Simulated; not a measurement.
**V_Si in ThSiO4 (I4_1/amd), charge −2**

One charge state (−2) of a vacancy in ThSiO4 (I4_1/amd), run in a cell of 48 host atoms with 1 Si taken out.

Method: plane-wave PAW DFT, PBEsol; relaxation and single points of a defect supercell at fixed charge in a uniform background.

## 1. The structure

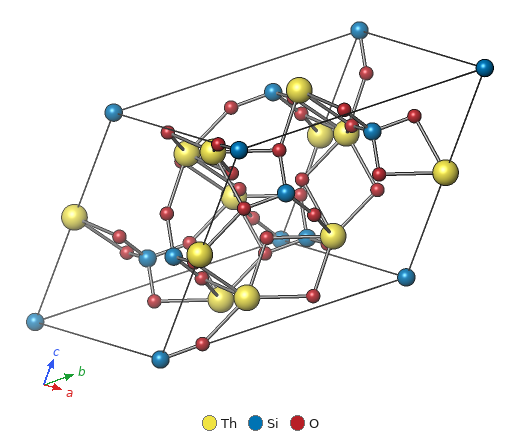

Start, viewed slightly off an axis; thorium yellow, silicon blue, oxygen red. Bonds to atoms that aren't drawn are left out. Some periodic images of atoms are drawn too.

The cell holds 47 atoms: 8 Th, 7 Si and 32 O. Its edges and angles: a = 9.515 Å, b = 9.515 Å, c = 10.083 Å, α = 58.0°, β = 58.0°, γ = 64.0°. It derives from ThSiO4 (space group I4_1/amd). Nearest the centre at fractional (0.500, 0.500, 0.500): O30 at 1.64 Å, O17 at 1.64 Å, O46 at 1.64 Å, O33 at 1.64 Å, Th4 at 3.15 Å, Th2 at 3.15 Å, O37 at 3.49 Å, O40 at 3.49 Å. The cell carries charge −2.

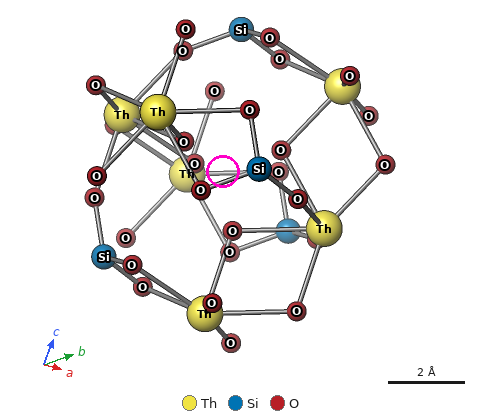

The atoms within 5 Å of the centre. A ring marks the centre wherever it is empty.

The host's dielectric constants go in as inputs: (3.70, 3.70, 3.93) for the electrons alone, (13.47, 13.47, 11.97) with the ions, from a response run on this crystal (DFPT, PBEsol) at that run's own cell.

The cell's shortest repeat is 9.5 Å.

## 2. Relaxation, PBEsol

Random displacements of about 0.05 Å break the site symmetry at the start, so that the relaxation can reach a distorted minimum if there is one. Forces are taken at the zone centre alone. The cell holds 2 electrons more than the neutral one, with a uniform background that keeps it neutral on the whole.

A first try with fixed occupations did not converge (80 cycles in all, 12 s). This run has a Fermi–Dirac width of 0.01 eV.

qm2.relax_smeared/input.yaml reads:

```yaml
crystal:
  lattice:
    - [0.0, 7.12975487, 6.30160584]
    - [7.12975487, 0.0, 6.30160584]
    - [7.12975487, 7.12975487, 0.0]
  atoms:
    - { symbol: Th, position: [0.0, 0.0, 0.5] }
    - { symbol: Th, position: [0.25, 0.25, 0.75] }
    - { symbol: Th, position: [0.5, 0.5, 0.0] }
    - { symbol: Th, position: [0.75, 0.75, 0.25] }
    - { symbol: Th, position: [0.125, 0.625, 0.375] }
    - { symbol: Th, position: [0.375, 0.875, 0.625] }
    - { symbol: Th, position: [0.625, 0.125, 0.875] }
    - { symbol: Th, position: [0.875, 0.375, 0.125] }
    - { symbol: Si, position: [0.0, 0.0, 0.0] }
    - { symbol: Si, position: [0.25, 0.25, 0.25] }
    - { symbol: Si, position: [0.75, 0.75, 0.75] }
    - { symbol: Si, position: [0.125, 0.625, 0.875] }
    - { symbol: Si, position: [0.375, 0.875, 0.125] }
    - { symbol: Si, position: [0.625, 0.125, 0.375] }
    - { symbol: Si, position: [0.875, 0.375, 0.625] }
    - { symbol: O, position: [0.24484005, 0.42207044, 0.25515995] }
    - { symbol: O, position: [0.49484005, 0.67207044, 0.50515995] }
    - { symbol: O, position: [0.74484005, 0.92207044, 0.75515995] }
    - { symbol: O, position: [0.99484005, 0.17207044, 0.00515995] }
    - { symbol: O, position: [0.11984005, 0.79707044, 0.70292956] }
    - { symbol: O, position: [0.36984005, 0.04707044, 0.95292956] }
    - { symbol: O, position: [0.61984005, 0.29707044, 0.20292956] }
    - { symbol: O, position: [0.86984005, 0.54707044, 0.45292956] }
    - { symbol: O, position: [0.04707044, 0.36984005, 0.63015995] }
    - { symbol: O, position: [0.29707044, 0.61984005, 0.88015995] }
    - { symbol: O, position: [0.54707044, 0.86984005, 0.13015995] }
    - { symbol: O, position: [0.79707044, 0.11984005, 0.38015995] }
    - { symbol: O, position: [0.17207044, 0.99484005, 0.82792956] }
    - { symbol: O, position: [0.42207044, 0.24484005, 0.07792956] }
    - { symbol: O, position: [0.67207044, 0.49484005, 0.32792956] }
    - { symbol: O, position: [0.92207044, 0.74484005, 0.57792956] }
    - { symbol: O, position: [0.07792956, 0.25515995, 0.24484005] }
    - { symbol: O, position: [0.32792956, 0.50515995, 0.49484005] }
    - { symbol: O, position: [0.57792956, 0.75515995, 0.74484005] }
    - { symbol: O, position: [0.82792956, 0.00515995, 0.99484005] }
    - { symbol: O, position: [0.20292956, 0.88015995, 0.29707044] }
    - { symbol: O, position: [0.45292956, 0.13015995, 0.54707044] }
    - { symbol: O, position: [0.70292956, 0.38015995, 0.79707044] }
    - { symbol: O, position: [0.95292956, 0.63015995, 0.04707044] }
    - { symbol: O, position: [0.13015995, 0.45292956, 0.86984005] }
    - { symbol: O, position: [0.38015995, 0.70292956, 0.11984005] }
    - { symbol: O, position: [0.63015995, 0.95292956, 0.36984005] }
    - { symbol: O, position: [0.88015995, 0.20292956, 0.61984005] }
    - { symbol: O, position: [0.00515995, 0.82792956, 0.17207044] }
    - { symbol: O, position: [0.25515995, 0.07792956, 0.42207044] }
    - { symbol: O, position: [0.50515995, 0.32792956, 0.67207044] }
    - { symbol: O, position: [0.75515995, 0.57792956, 0.92207044] }
  host:
    repeats: [1, 1, 1]
    atoms:
      - { symbol: Th, position: [0.0, 0.0, 0.5] }
      - { symbol: Th, position: [0.25, 0.25, 0.75] }
      # ... 46 more atoms of the perfect host
total_charge: -2
basis:
  ecutwfc: 420
  xc_grid: 2
hamiltonian:
  xc: pbesol
kpoints:
  mp_grid: { grid: [1, 1, 1] }
scf:
  occupations: { method: fermi_dirac, width: 0.01 }
  max_iter: 80
output:
  forces: true
  charged_corrections:
    epsilon: [3.7, 3.7, 3.93]
    static_epsilon: [13.47, 13.47, 11.97]
    defect_position: [0.5, 0.5, 0.5]
relax:
  f_tol: 0.02
  max_steps: 80
  random_displacement: { amplitude: 0.05, seed: 454 }
checkpoint:
  write: "../qm2.relax_smeared.run"
  compress: false
  write_wavefunctions: true
  write_every: 100000
```

Run with:

```bash
dft run input.yaml --threads 4 --pin off --max-ram 7536MiB --backend cpu --events-out ev --progress --plain --runs-dir out
```

Numbers of over 12 decimals in the logs are rounded to 6 here.

The log of the run:

```text
[... repeated set-up lines and file paths are left out, and long positions are rounded to six places ...]
Engine: dft, aarch64-unknown-linux-gnu
Pseudopotentials: kind: paw
Pseudopotential: Th, paw, valence charge 12, recommended cutoff 420 eV (normal), Th.paw
Pseudopotential: Si, paw, valence charge 4, recommended cutoff 420 eV (normal), Si.paw
Pseudopotential: O, paw, valence charge 6, recommended cutoff 420 eV (normal), O.paw
Functional definition: PBEsol
  exchange = pbesol_x
  correlation = pbesol_c
Crystal: 47 atoms, lattice volume = 640.664 Å³
Basis set: ecut = 420 eV, 12505 PW (Γ), exchange–correlation on 128×128×144 points (8 copies of the dense FFT grid, shifted against one another)
Bands: 206, of which v1, the nominal top of the filled ones, is band 159 counted from 1 (158 counted from 0)
Symmetry: 1 space group operations
k-points: 1
Non-local potential: Th, projectors of the file, l = 0: 3, l = 1: 2, l = 2: 2, l = 3: 3
Non-local potential: Si, projectors of the file, l = 0: 2, l = 1: 2, l = 2: 2
Non-local potential: O, projectors of the file, l = 0: 2, l = 1: 2, l = 2: 1
PAW form: soft (Blöchl's): semilocal exchange-correlation on the pseudo side does not see the compensation charge
PAW frozen core: Th, regenerated for the run's functional, and the local potential with it (the file was generated under x = pbe(κ = 0.804, μ = 0.219515), c = pbe(β = 0.066725))
PAW frozen core: Si, regenerated for the run's functional, and the local potential with it (the file was generated under x = pbe(κ = 0.804, μ = 0.219515), c = pbe(β = 0.066725))
PAW frozen core: O, regenerated for the run's functional, and the local potential with it (the file was generated under x = pbe(κ = 0.804, μ = 0.219515), c = pbe(β = 0.066725))
PAW one-centre angular grid: Th, 590 points (default); XC on 64 Gauss nodes
PAW one-centre angular grid: Si, 110 points (default); XC on 64 Gauss nodes
PAW one-centre angular grid: O, 110 points (default); XC on 64 Gauss nodes
Initial density: superposition of atomic densities (neutral atoms scaled as one to the charged cell's electrons: chi_scale 0, normalization atom), corrected by the library's trained network
Initial wavefunctions: pseudopotential atomic-orbital guess
Functional: x = pbesol(κ = 0.804, μ = 0.123457), c = pbesol(β = 0.046)
SCF iter   1: F=—  HF=-126796.129711 eV  |F-HF|=—  |Δ(HF+E_count)|=         —  Δρ=3.00e-2  dr2=5.32e0  ethr=1.77e-3  ⟨swp⟩=7.0  Hψ=856  notcnv=0  defer=7
preconditioner: auto → LDOS  [insulator: Δε(μ)=0.031 eV  Ē_g=12.786 eV  σ=0.010 eV  W_gap=0.65  n_scr=160 (ndim 8)  ℏωp=25.5 eV  f_vac=0.035  D(μ)=57.16/eV (n_scr^D=684)  ε∞_Penn≈5.0  β→1.0]
SCF iter   2: F=—  HF=-126796.438950 eV  |F-HF|=—  |Δ(HF+E_count)|=   3.09e-1  Δρ=3.64e-2  dr2=5.83e0  ethr=1.67e-3  ⟨swp⟩=3.0  Hψ=404  notcnv=0  defer=37
SCF iter   3: F=—  HF=-126795.136896 eV  |F-HF|=—  |Δ(HF+E_count)|=    1.30e0  Δρ=1.43e-2  dr2=1.11e0  ethr=1.67e-3  ⟨swp⟩=3.0  Hψ=571  notcnv=0  defer=37
SCF iter   4: F=—  HF=-126795.096091 eV  |F-HF|=—  |Δ(HF+E_count)|=   4.08e-2  Δρ=1.17e-2  dr2=6.69e-1  ethr=3.51e-4  ⟨swp⟩=2.0  Hψ=274  notcnv=0  defer=37
SCF iter   5: F=—  HF=-126795.075434 eV  |F-HF|=—  |Δ(HF+E_count)|=   2.07e-2  Δρ=9.00e-3  dr2=5.22e-1  ethr=2.10e-4  ⟨swp⟩=2.0  Hψ=178  notcnv=0  defer=37
SCF iter   6: F=—  HF=-126795.060097 eV  |F-HF|=—  |Δ(HF+E_count)|=   1.53e-2  Δρ=6.15e-3  dr2=2.89e-1  ethr=1.64e-4  ⟨swp⟩=2.0  Hψ=178  notcnv=0  defer=37
SCF iter   7: F=—  HF=-126795.041163 eV  |F-HF|=—  |Δ(HF+E_count)|=   1.89e-2  Δρ=6.24e-3  dr2=2.62e-1  ethr=9.07e-5  ⟨swp⟩=2.0  Hψ=173  notcnv=0  defer=37
SCF iter   8: F=—  HF=-126795.030389 eV  |F-HF|=—  |Δ(HF+E_count)|=   1.08e-2  Δρ=3.52e-3  dr2=1.03e-1  ethr=8.23e-5  ⟨swp⟩=1.0  Hψ=237  notcnv=0  defer=37
SCF iter   9: F=—  HF=-126795.024170 eV  |F-HF|=—  |Δ(HF+E_count)|=   6.22e-3  Δρ=3.55e-3  dr2=8.16e-2  ethr=3.25e-5  ⟨swp⟩=2.0  Hψ=178  notcnv=0  defer=37
SCF iter  10: F=—  HF=-126795.022551 eV  |F-HF|=—  |Δ(HF+E_count)|=   1.62e-3  Δρ=4.30e-3  dr2=6.57e-2  ethr=2.57e-5  ⟨swp⟩=1.0  Hψ=169  notcnv=0  defer=37
SCF iter  11: F=—  HF=-126795.019724 eV  |F-HF|=—  |Δ(HF+E_count)|=   2.83e-3  Δρ=1.88e-3  dr2=3.04e-2  ethr=2.07e-5  ⟨swp⟩=1.0  Hψ=169  notcnv=0  defer=37
SCF iter  12: F=—  HF=-126795.018861 eV  |F-HF|=—  |Δ(HF+E_count)|=   8.63e-4  Δρ=1.66e-3  dr2=2.69e-2  ethr=9.57e-6  ⟨swp⟩=3.0  Hψ=174  notcnv=0  defer=37
SCF iter  13: F=—  HF=-126795.018073 eV  |F-HF|=—  |Δ(HF+E_count)|=   7.88e-4  Δρ=1.51e-3  dr2=2.01e-2  ethr=8.47e-6  ⟨swp⟩=2.0  Hψ=178  notcnv=0  defer=37
SCF iter  14: F=—  HF=-126795.017298 eV  |F-HF|=—  |Δ(HF+E_count)|=   7.75e-4  Δρ=1.43e-3  dr2=1.79e-2  ethr=6.31e-6  ⟨swp⟩=1.0  Hψ=169  notcnv=0  defer=37
SCF iter  15: F=—  HF=-126795.016883 eV  |F-HF|=—  |Δ(HF+E_count)|=   4.15e-4  Δρ=1.26e-3  dr2=1.37e-2  ethr=5.63e-6  ⟨swp⟩=1.0  Hψ=169  notcnv=0  defer=37
SCF iter  16: F=—  HF=-126795.016329 eV  |F-HF|=—  |Δ(HF+E_count)|=   5.54e-4  Δρ=1.08e-3  dr2=9.94e-3  ethr=4.31e-6  ⟨swp⟩=1.0  Hψ=169  notcnv=0  defer=37
SCF iter  17: F=—  HF=-126795.017137 eV  |F-HF|=—  |Δ(HF+E_count)|=   8.08e-4  Δρ=8.38e-4  dr2=6.05e-3  ethr=3.13e-6  ⟨swp⟩=1.0  Hψ=206  notcnv=0  defer=37
SCF iter  18: F=—  HF=-126795.016898 eV  |F-HF|=—  |Δ(HF+E_count)|=   2.40e-4  Δρ=5.97e-4  dr2=2.76e-3  ethr=1.90e-6  ⟨swp⟩=2.0  Hψ=170  notcnv=0  defer=37
SCF iter  19: F=—  HF=-126795.016904 eV  |F-HF|=—  |Δ(HF+E_count)|=   6.21e-6  Δρ=5.05e-4  dr2=1.78e-3  ethr=8.68e-7  ⟨swp⟩=1.0  Hψ=169  notcnv=0  defer=37
SCF iter  20: F=—  HF=-126795.016876 eV  |F-HF|=—  |Δ(HF+E_count)|=   2.75e-5  Δρ=4.47e-4  dr2=1.30e-3  ethr=5.59e-7  ⟨swp⟩=1.0  Hψ=169  notcnv=0  defer=37
SCF iter  21: F=—  HF=-126795.016841 eV  |F-HF|=—  |Δ(HF+E_count)|=   3.56e-5  Δρ=3.76e-4  dr2=1.12e-3  ethr=4.10e-7  ⟨swp⟩=1.0  Hψ=169  notcnv=0  defer=37
SCF iter  22: F=—  HF=-126795.016808 eV  |F-HF|=—  |Δ(HF+E_count)|=   3.26e-5  Δρ=2.99e-4  dr2=7.97e-4  ethr=3.51e-7  ⟨swp⟩=1.0  Hψ=169  notcnv=0  defer=37
SCF iter  23: F=—  HF=-126795.016776 eV  |F-HF|=—  |Δ(HF+E_count)|=   3.19e-5  Δρ=2.95e-4  dr2=7.88e-4  ethr=2.51e-7  ⟨swp⟩=1.0  Hψ=169  notcnv=0  defer=37
SCF iter  24: F=—  HF=-126795.016767 eV  |F-HF|=—  |Δ(HF+E_count)|=   9.37e-6  Δρ=2.31e-4  dr2=5.45e-4  ethr=2.48e-7  ⟨swp⟩=1.0  Hψ=169  notcnv=0  defer=37
SCF iter  25: F=—  HF=-126795.016753 eV  |F-HF|=—  |Δ(HF+E_count)|=   1.42e-5  Δρ=2.23e-4  dr2=3.15e-4  ethr=1.71e-7  ⟨swp⟩=1.0  Hψ=169  notcnv=0  defer=37
SCF iter  26: F=—  HF=-126795.016747 eV  |F-HF|=—  |Δ(HF+E_count)|=   5.97e-6  Δρ=2.30e-4  dr2=3.36e-4  ethr=9.90e-8  ⟨swp⟩=1.0  Hψ=169  notcnv=0  defer=37
[...]
relax step   4: F+E_penalty+E_count = -126798.02029503 eV  Δ(F+E_penalty+E_count) = -2.337e-2 eV  max|allowed force component| = 6.875e-2 eV/Å  Δτ_max = 0.0442 Å  (17 SCF iters, dr2 threshold 6.95e-6 eV, accepted)
SCF iter   1: F=—  HF=-126798.021409 eV  |F-HF|=—  |Δ(HF+E_count)|=         —  Δρ=1.94e-3  dr2=3.12e-2  ethr=6.26e-6  ⟨swp⟩=5.0  Hψ=574  notcnv=0  defer=36
SCF iter   2: F=—  HF=-126798.020382 eV  |F-HF|=—  |Δ(HF+E_count)|=   1.03e-3  Δρ=6.26e-4  dr2=1.69e-3  ethr=6.26e-6  ⟨swp⟩=2.0  Hψ=238  notcnv=0  defer=36
SCF iter   3: F=—  HF=-126798.020799 eV  |F-HF|=—  |Δ(HF+E_count)|=   4.17e-4  Δρ=3.60e-4  dr2=1.10e-3  ethr=5.32e-7  ⟨swp⟩=2.0  Hψ=305  notcnv=0  defer=36
SCF iter   4: F=—  HF=-126798.020783 eV  |F-HF|=—  |Δ(HF+E_count)|=   1.57e-5  Δρ=3.36e-4  dr2=1.17e-3  ethr=3.47e-7  ⟨swp⟩=1.0  Hψ=170  notcnv=0  defer=36
SCF iter   5: F=—  HF=-126798.020781 eV  |F-HF|=—  |Δ(HF+E_count)|=   1.89e-6  Δρ=3.23e-4  dr2=1.12e-3  ethr=3.47e-7  ⟨swp⟩=1.0  Hψ=170  notcnv=0  defer=36
SCF iter   6: F=—  HF=-126798.020744 eV  |F-HF|=—  |Δ(HF+E_count)|=   3.71e-5  Δρ=2.57e-4  dr2=6.58e-4  ethr=3.47e-7  ⟨swp⟩=1.0  Hψ=170  notcnv=0  defer=36
SCF iter   7: F=—  HF=-126798.020701 eV  |F-HF|=—  |Δ(HF+E_count)|=   4.31e-5  Δρ=2.61e-4  dr2=6.68e-4  ethr=2.07e-7  ⟨swp⟩=1.0  Hψ=170  notcnv=0  defer=36
SCF iter   8: F=—  HF=-126798.020681 eV  |F-HF|=—  |Δ(HF+E_count)|=   2.01e-5  Δρ=1.68e-4  dr2=2.40e-4  ethr=2.07e-7  ⟨swp⟩=1.0  Hψ=170  notcnv=0  defer=36
SCF iter   9: F=—  HF=-126798.020673 eV  |F-HF|=—  |Δ(HF+E_count)|=   7.18e-6  Δρ=1.46e-4  dr2=1.73e-4  ethr=7.54e-8  ⟨swp⟩=1.0  Hψ=170  notcnv=0  defer=36
SCF iter  10: F=—  HF=-126798.020652 eV  |F-HF|=—  |Δ(HF+E_count)|=   2.14e-5  Δρ=1.26e-4  dr2=1.31e-4  ethr=5.44e-8  ⟨swp⟩=1.0  Hψ=170  notcnv=0  defer=36
SCF iter  11: F=—  HF=-126798.020685 eV  |F-HF|=—  |Δ(HF+E_count)|=   3.27e-5  Δρ=6.12e-5  dr2=3.25e-5  ethr=4.11e-8  ⟨swp⟩=1.0  Hψ=170  notcnv=0  defer=36
SCF iter  12: F=—  HF=-126798.021737 eV  |F-HF|=—  |Δ(HF+E_count)|=   1.05e-3  Δρ=3.36e-5  dr2=9.63e-6  ethr=1.02e-8  ⟨swp⟩=1.0  Hψ=170  notcnv=0  defer=36
SCF iter  13: F=—  HF=-126798.021737 eV  |F-HF|=—  |Δ(HF+E_count)|=   2.16e-7  Δρ=3.18e-5  dr2=8.38e-6  ethr=3.03e-9  ⟨swp⟩=1.0  Hψ=170  notcnv=0  defer=36
SCF iter  14: F=—  HF=-126798.021737 eV  |F-HF|=—  |Δ(HF+E_count)|=   2.65e-7  Δρ=3.53e-5  dr2=1.01e-5  ethr=2.64e-9  ⟨swp⟩=1.0  Hψ=170  notcnv=0  defer=36
SCF iter  15: F=—  HF=-126798.021736 eV  |F-HF|=—  |Δ(HF+E_count)|=   2.88e-7  Δρ=2.70e-5  dr2=6.06e-6  ethr=2.64e-9  ⟨swp⟩=1.0  Hψ=170  notcnv=0  defer=36
SCF iter  16: F=—  HF=-126798.021736 eV  |F-HF|=—  |Δ(HF+E_count)|=   3.97e-7  Δρ=1.71e-5  dr2=1.79e-6  ethr=1.91e-9  ⟨swp⟩=1.0  Hψ=170  notcnv=0  defer=36
SCF iter  17: F=—  HF=-126798.021736 eV  |F-HF|=—  |Δ(HF+E_count)|=   1.85e-7  Δρ=1.33e-5  dr2=1.24e-6  ethr=5.62e-10  ⟨swp⟩=2.0  Hψ=171  notcnv=0  defer=36
SCF iter  18: F=—  HF=-126798.021736 eV  |F-HF|=—  |Δ(HF+E_count)|=   7.87e-8  Δρ=7.72e-6  dr2=3.56e-7  ethr=3.90e-10  ⟨swp⟩=2.0  Hψ=181  notcnv=0  defer=36
SCF iter  19: F=—  HF=-126798.021736 eV  |F-HF|=—  |Δ(HF+E_count)|=   2.40e-8  Δρ=4.85e-6  dr2=1.49e-7  ethr=1.12e-10  ⟨swp⟩=1.0  Hψ=170  notcnv=0  defer=36
SCF iter  20: F=-126798.021736 eV  HF=-126798.021736 eV  |F-HF|=8.54e-8  |Δ(HF+E_count)|=   9.87e-9  Δρ=3.42e-6  dr2=9.65e-8  ethr=3.14e-11  ⟨swp⟩=4.0  Hψ=610  notcnv=0
SCF 5 converged in 20 iterations: F = -126798.021736 eV  dr2 = 9.65e-8
relax step   5: F+E_penalty+E_count = -126798.02173566 eV  Δ(F+E_penalty+E_count) = -1.441e-3 eV  max|allowed force component| = 1.378e-2 eV/Å  Δτ_max = 0.0062 Å  (20 SCF iters, accepted)
NSCF: frozen V_eff on 1 k-points
the band table was solved once a step of the walk had ended and its energy, with any forces and stress, was formed, with the checks that follow a solve (1036 applications of the Hamiltonian). They found nothing against the state; [...]
SCF converged after 20 iterations
Free energy (F): -126798.021736 eV
Harris-Foulkes:  -126798.021736 eV  (|F-HF|=8.54e-8)
Internal energy: -126797.994123 eV  (E = F + TS)
E sigma→0 (E₀):  -126798.007929 eV
Entropy (-TS):   -0.027612 eV (-0.587 meV/atom)
Fermi energy:    7.604748 eV
--- Per-component energies (eV) ---
  E_band       = -484.481874
  E_kinetic    = 7823.103910
  E_local      = -15857.610767  (includes V_loc(G=0)·N_el)
  E_nonlocal   = 2998.361420
  E_hartree    = 5454.766040
  E_xc         = -5853.143624
  E_vxc        = -4806.269397  (∫ρ·V_xc dr)
  E_paw        = -103367.936660  (= ΣΔE_a)
  E_vpaw       = -1551.679318  (= ΣTr[D̂ρ^β])
  E_aug_tail   = 0.078997  (compensation charges beyond the density's cutoff)
  E_ewald      = -17998.062205
  E_core_change = 2.448767  (= ΣΔE_core)
  E_smearing   = -0.027612  (= −TS)
  E_closure    = 0.000000  (closes the sum)
  E_deformation_potential = -34.331675  (in the stress; not in F)
  Σ components = -126798.021736   (vs F -126798.021736, Δ=0.00e0)
--- Forces (eV/Å), atoms counted from 1 ---
  atom   1  Th    -0.00024648    -0.00061572    -0.00016224
  atom   2  Th    -0.00012472    -0.00316157     0.00005162
  [... 1 atom left out ...]
  atom   4  Th    -0.00026800     0.00133383    -0.00291186
  [... 12 atoms left out ...]
  atom  17  O     -0.00934177    -0.00028947    -0.00150845
  [... 5 atoms left out ...]
  atom  23  O     -0.00130570    -0.00351841     0.00473842
  [... 2 atoms left out ...]
  atom  26  O      0.00140141     0.00214615     0.00477717
  [... 3 atoms left out ...]
  atom  30  O      0.00907228    -0.00177162    -0.00265980
  [... 2 atoms left out ...]
  atom  33  O      0.00062926     0.01008020     0.00414757
  [... 3 atoms left out ...]
  atom  37  O      0.00266411     0.00023818    -0.00388684
  [... 2 atoms left out ...]
  atom  40  O     -0.00193271     0.00046586    -0.00324774
  [... 5 atoms left out ...]
  atom  46  O     -0.00134065    -0.01049100     0.00234185
  [... 1 atom left out ...]
  max |Σ_I F_I| component: 2.39e-4 eV/Å
--- Charged-cell corrections in eV (Makov–Payne, q = -2.000 e, ε = [13.470, 13.470, 11.970]) ---
  F (periodic)     = -126798.021736  (uncorrected; the corrections below are reported, never added to it)
  E_corr1          = +0.745047  (monopole, q²α_M/2ε̄L, of the cell on which ε is isotropic)
  F Makov-Payne    = -126797.276689  (F + E_corr1; no measured alignment; for a localised charge, not one spread in a band: unchecked)
  no potential alignment in this run, which stands beside a crystal: run the host's input off dft write-host-input, and read the two finished runs by dft place-levels (neither reads a slab, a wire or a sheet, whose cell leaves a vacuum)
--- Band table (eV) ---
  k-point 0: bands = ["-29.3416", "-29.3393", "-28.8964", "-28.8848", [... 198 left out ...] "13.6158", "13.6159", "13.6199", "13.6495"]
--- Relaxed structure (5 steps of the walk, 5 accepted, 0 SCFs on fresh bases) ---
  F+E_penalty+E_count = -126798.02173566 eV   max|allowed force component| = 1.378e-2 eV/Å
  atoms:
    - { symbol: Th, position: [-0.000696, 0.000410, 0.500280] }
    - { symbol: Th, position: [0.258720, 0.259771, 0.740881] }
    [... 1 atom left out ...]
    - { symbol: Th, position: [0.739942, 0.741014, 0.259637] }
    [... 12 atoms left out ...]
    - { symbol: O, position: [0.499615, 0.700808, 0.498977] }
    [... 5 atoms left out ...]
    - { symbol: O, position: [0.867650, 0.544394, 0.456621] }
    [... 2 atoms left out ...]
    - { symbol: O, position: [0.543308, 0.868718, 0.131615] }
    [... 3 atoms left out ...]
    - { symbol: O, position: [0.699828, 0.500628, 0.300876] }
    [... 2 atoms left out ...]
    - { symbol: O, position: [0.298867, 0.500048, 0.501527] }
    [... 3 atoms left out ...]
    - { symbol: O, position: [0.455394, 0.131990, 0.543960] }
    [... 2 atoms left out ...]
    - { symbol: O, position: [0.130890, 0.456472, 0.868882] }
    [... 5 atoms left out ...]
    - { symbol: O, position: [0.498928, 0.300027, 0.699806] }
    [... 1 atom left out ...]
```

It took 29 s on 4 threads of Arm Neoverse V2, shared host; peak memory 0.71 GiB; 1.8 min of CPU time.

(Part 1 of 2 ends here.)

[Logs are printed without paths, hosts, clocks, repeated set-up lines and the standing remarks that a program may print on its own settings, such as how far it seeks lower states.]

[Hosts, paths, dates, database ids (printed as entryN), source tags and the programs' standing remarks are cut or masked in the printed files.]

[A defect's name tells the site on which it was built; relaxed atoms can leave that site.]

[For some hosts the program warned that the k-mesh of the response run may be too coarse for force constants and the static dielectric constant; such warnings are not shown here.]
